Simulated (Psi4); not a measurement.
# TPSS/cc-pVTZ run of NF3 (nitrogen trifluoride)

Aim: the vertical ionisation energy of NF3 (nitrogen trifluoride) at TPSS/cc-pVTZ, from 2 runs. 

Program for the calculation: Psi4 1.11.

**The experiment to reproduce.**

From NIST CCCBDB, for the gas: dipole moment 0.23 D.

How close the calculation comes is told below.

### Step 1. The molecule

NF3 has 4 atoms, charge 0, and is taken as a singlet. SMILES: `FN(F)F`. The coordinates come from a PBE0-D4/def2-TZVP relaxation.

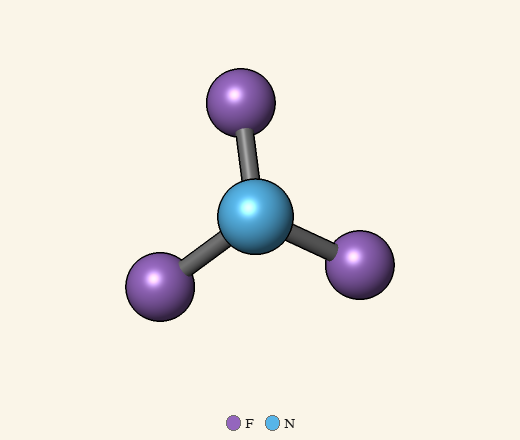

Viewed from a chosen angle; fluorine purple, nitrogen blue.

### Step 2. Energy and forces at TPSS/cc-pVTZ

Contents of job.json:

```json
{
 "schema_name": "qcschema_input",
 "schema_version": 1,
 "molecule": {
  "schema_name": "qcschema_molecule",
  "schema_version": 2,
  "symbols": ["F", "N", "F", "F"],
  "geometry": [1.16031074, 0.00064251, 2.01620549, 0.66786701, -0.14012319, -0.50313958, -1.20239494, -1.90199045, -0.59004809, -0.62578281, 2.04149003, -0.92301783],
  "molecular_charge": 0,
  "molecular_multiplicity": 1,
  "fix_symmetry": "c1"
 },
 "driver": "gradient",
 "model": {
  "method": "tpss",
  "basis": "cc-pVTZ"
 },
 "keywords": {
  "puream": true,
  "e_convergence": 1e-09,
  "d_convergence": 1e-08,
  "scf_type": "pk",
  "dft_radial_points": 99,
  "dft_spherical_points": 590,
  "scf_properties": ["DIPOLE", "WIBERG_LOWDIN_INDICES", "MULLIKEN_CHARGES"]
 }
}
```

On the command line:

```
$ psi4 --qcschema job.json -n 1 --memory 2200MB
```

stdout:

```text
[...]
  Running in c1 symmetry.
[...]
  Nuclear repulsion =  134.276059561418833
[...]
  Multiplicity = 1
[...]
  Nalpha       = 17
  Nbeta        = 17
[...]
    Number of basis functions: 120
[...]
   @RKS iter   1:  -354.20593352577896   -1.50458e-01   4.00116e-03 ADIIS/DIIS
[...]
   @RKS iter  10:  -354.26228416256606   -7.27596e-12   2.93444e-09 DIIS
[...]
    Orbital Energies [Eh]
    ---------------------
    Doubly Occupied:
       1A    -24.477973     2A    -24.477967     3A    -24.477955
       4A    -14.383095     5A     -1.300914     6A     -1.171957
       7A     -1.171945     8A     -0.763731     9A     -0.582958
      10A     -0.582954    11A     -0.528170    12A     -0.435723
      13A     -0.435718    14A     -0.391016    15A     -0.391011
      16A     -0.374815    17A     -0.306450
[...]
  @RKS Final Energy:  -354.26228416256606
   => Energetics <=
    Nuclear Repulsion Energy =            134.2760595614188333
    One-Electron Energy =                -758.4643622867160957
    Two-Electron Energy =                 308.1242080072525482
    DFT Exchange-Correlation Energy =     -38.1981894445213683
    Empirical Dispersion Energy =           0.0000000000000000
    VV10 Nonlocal Energy =                  0.0000000000000000
    Total Energy =                       -354.2622841625660612
[...]
 Multipole Moments:
 ------------------------------------------------------------------------------------
     Multipole            Electronic (a.u.)      Nuclear  (a.u.)        Total (a.u.)
 ------------------------------------------------------------------------------------
 L = 1.  Multiply by 2.5417464519 to convert [e a0] to [Debye]
 Dipole X            :         -0.2415884            0.2619290            0.0203405
 Dipole Y            :          0.0507570           -0.0549564           -0.0041994
 Dipole Z            :          0.1820144           -0.1973249           -0.0153105
 Magnitude           :                                                    0.0258028
[...]
  Mulliken Charges: (a.u.)
   Center  Symbol    Alpha    Beta     Spin     Total
       1     F     4.55174  4.55174  0.00000 -0.10349
       2     N     3.34477  3.34477  0.00000  0.31046
       3     F     4.55175  4.55175  0.00000 -0.10350
       4     F     4.55174  4.55174  0.00000 -0.10348
   Total alpha = 17.00000, Total beta = 17.00000, Total charge =  0.00000
  Wiberg Bond Indices using Orthogonal Lowdin Orbitals:
[...]
  -Total Gradient:
     Atom            X                  Y                   Z
    ------   -----------------  -----------------  -----------------
       1       -0.006727503901    -0.001396008964    -0.028210271217
       2       -0.027528861708     0.005786633852     0.020743409802
       3        0.020436476293     0.020551849971     0.001800645568
       4        0.013848639070    -0.024879311896     0.005635470862
[...]
```

The result, in JSON:

```text
{
 "driver": "gradient",
 "model": {
  "method": "tpss",
  "basis": "cc-pVTZ"
 },
 "success": true,
 "return_result": [-0.0067275039012214405, -0.0013960089640813293, -0.028210271216903504, -0.027528861708314034, 0.00578663385154915, 0.020743409802032542, 0.020436476293163863, 0.020551849970778163, 0.001800645568426757, 0.01384863906975839, -0.024879311896236544, 0.005635470861882506],
 "properties": {
  "calcinfo_nbasis": 120,
  "calcinfo_nmo": 120,
  "calcinfo_nalpha": 17,
  "calcinfo_nbeta": 17,
  "calcinfo_natom": 4,
  "nuclear_repulsion_energy": 134.27605956141883,
  "return_energy": -354.26228416256606,
  "return_gradient": [-0.0067275039012214405, -0.0013960089640813293, -0.028210271216903504, -0.027528861708314034, 0.00578663385154915, 0.020743409802032542, 0.020436476293163863, 0.020551849970778163, 0.001800645568426757, 0.01384863906975839, -0.024879311896236544, 0.005635470861882506],
  "scf_one_electron_energy": -758.4643622867161,
  "scf_two_electron_energy": 308.12420800725255,
  "scf_xc_energy": -38.19818944452137,
  "scf_dipole_moment": [0.02034054305870331, -0.004199414550042024, -0.015310515366756983],
  "scf_total_energy": -354.26228416256606,
  "scf_total_gradient": [-0.0067275039012214405, -0.0013960089640813293, -0.028210271216903504, -0.027528861708314034, 0.00578663385154915, 0.020743409802032542, 0.020436476293163863, 0.020551849970778163, 0.001800645568426757, 0.01384863906975839, -0.024879311896236544, 0.005635470861882506],
  "scf_iterations": 10
 }
}
```

Wall time 32 s (1 thread of Intel Xeon 6975P-C (Granite Rapids), shared host); peak memory 0.78 GiB.

### Step 3. The doublet cation, same level

Contents of job.py:

```python
import psi4

psi4.set_memory(2200000000)
psi4.set_num_threads(1)
psi4.set_output_file('psi4.out', False)

m = psi4.geometry("""
1 2
F      0.614010     0.000340     1.066930
N      0.353420    -0.074150    -0.266250
F     -0.636280    -1.006490    -0.312240
F     -0.331150     1.080310    -0.488440
symmetry c1
""")

psi4.set_options({
    'reference': 'uks',
    'puream': True,
    'e_convergence': 1e-09,
    'd_convergence': 1e-08,
    'scf_type': 'pk',
    'dft_radial_points': 99,
    'dft_spherical_points': 590,
    'maxiter': 100,
})

e_tot, wfn = psi4.gradient('tpss/cc-pVTZ', molecule=m, return_wfn=True)
psi4.oeprop(wfn, 'LOWDIN_CHARGES', 'MAYER_INDICES', 'WIBERG_LOWDIN_INDICES', title='TPSS')
print('gradient / Eh bohr^-1')
print(e_tot.np.round(6))
print(f'energy = {wfn.energy():.10f} Eh')
```

On the command line:

```
$ python job.py
```

psi4.out:

```text
[...]
  Running in c1 symmetry.
[...]
  Nuclear repulsion =  134.276059580442933
[...]
  Multiplicity = 2
[...]
  Nalpha       = 17
  Nbeta        = 16
[...]
    Number of basis functions: 120
[...]
   @UKS iter   1:  -353.70607354465994    3.49402e-01   4.19799e-03 DIIS/ADIIS
[...]
   @UKS iter  13:  -353.79010935449355   -1.30740e-12   2.46976e-09 DIIS
[...]
   @S^2 Observed:                7.543033514E-01
[...]
    Orbital Energies [Eh]
    ---------------------
    Alpha Occupied:
       1A    -24.850858     2A    -24.850854     3A    -24.850846
       4A    -14.805726     5A     -1.657688     6A     -1.524550
       7A     -1.524541     8A     -1.124374     9A     -0.935690
      10A     -0.935687    11A     -0.900916    12A     -0.777474
      13A     -0.777470    14A     -0.731430    15A     -0.731428
      16A     -0.711613    17A     -0.701470
    Alpha Virtual:
      18A     -0.384773    19A     -0.384763    20A     -0.362348
      21A      0.091931    22A      0.091933    23A      0.098775
      24A      0.144654    25A      0.363967    26A      0.363968
[...]
  @UKS Final Energy:  -353.79010935449355
   => Energetics <=
    Nuclear Repulsion Energy =            134.2760595804429329
    One-Electron Energy =                -746.4861584594885926
    Two-Electron Energy =                 296.1299934324338778
    DFT Exchange-Correlation Energy =     -37.7100039078817701
    Empirical Dispersion Energy =           0.0000000000000000
    VV10 Nonlocal Energy =                  0.0000000000000000
    Total Energy =                       -353.7901093544935520
[...]
 Multipole Moments:
 ------------------------------------------------------------------------------------
     Multipole            Electronic (a.u.)      Nuclear  (a.u.)        Total (a.u.)
 ------------------------------------------------------------------------------------
 L = 1.  Multiply by 2.5417464519 to convert [e a0] to [Debye]
 Dipole X            :         -0.0032983            0.2619290            0.2586307
 Dipole Y            :          0.0007257           -0.0549564           -0.0542307
 Dipole Z            :          0.0024927           -0.1973249           -0.1948323
 Magnitude           :                                                    0.3283145
[...]
  -Total Gradient:
     Atom            X                  Y                   Z
    ------   -----------------  -----------------  -----------------
       1       -0.036115283414     0.007053332764     0.020953108615
       2        0.099419554480    -0.020854756808    -0.074896050000
       3       -0.031037523490     0.011207783193     0.026594474226
       4       -0.032241103947     0.002649177003     0.027315123994
[...]
```

The script printed:

```text
gradient / Eh bohr^-1
[[-0.036115  0.007053  0.020953]
 [ 0.09942  -0.020855 -0.074896]
 [-0.031038  0.011208  0.026594]
 [-0.032241  0.002649  0.027315]]
energy = -353.7901093545 Eh
```

Run time: 49 s. Hardware: 1 thread of Intel Xeon 6975P-C (Granite Rapids), shared host; peak memory 0.79 GiB.

### Step 4. Summary of results

Level: TPSS/cc-pVTZ.

| quantity | value |
| --- | --- |
| singlet NF3: total energy | -354.26228 Eh |
| singlet NF3: dipole moment | 0.07 D |
| singlet NF3: HOMO energy | -8.34 eV |
| singlet NF3: LUMO energy | -0.26 eV |
| singlet NF3: HOMO–LUMO gap | 8.08 eV |
| singlet NF3: largest force on an atom | 1.797 eV/Å |
| doublet cation: total energy | -353.79011 Eh |
| doublet cation: HOMO energy (highest over α and β) | -19.09 eV |
| doublet cation: LUMO energy (lowest over α and β) | -17.31 eV |
| doublet cation: ⟨S²⟩ | 0.754 |
| doublet cation: largest force on an atom | 6.490 eV/Å |
| vertical ionisation energy (to the doublet cation) | 12.849 eV |

**Reading.** Removing an electron at fixed nuclei costs 12.85 eV (1240 kJ/mol). The largest force (singlet NF3) is 1.80 eV/Å: the shape isn't a stationary point for this species at this level. −ε(HOMO) before ionisation, 8.34 eV, is 4.51 eV below this ionisation energy. Mulliken charges (singlet NF3) run from -0.10 on F3 to +0.31 on N2. At TPSS/cc-pVTZ: Experiment gives 0.23 D for the dipole moment (NIST CCCBDB), so the computed value is 0.16 D (71 %) too low.
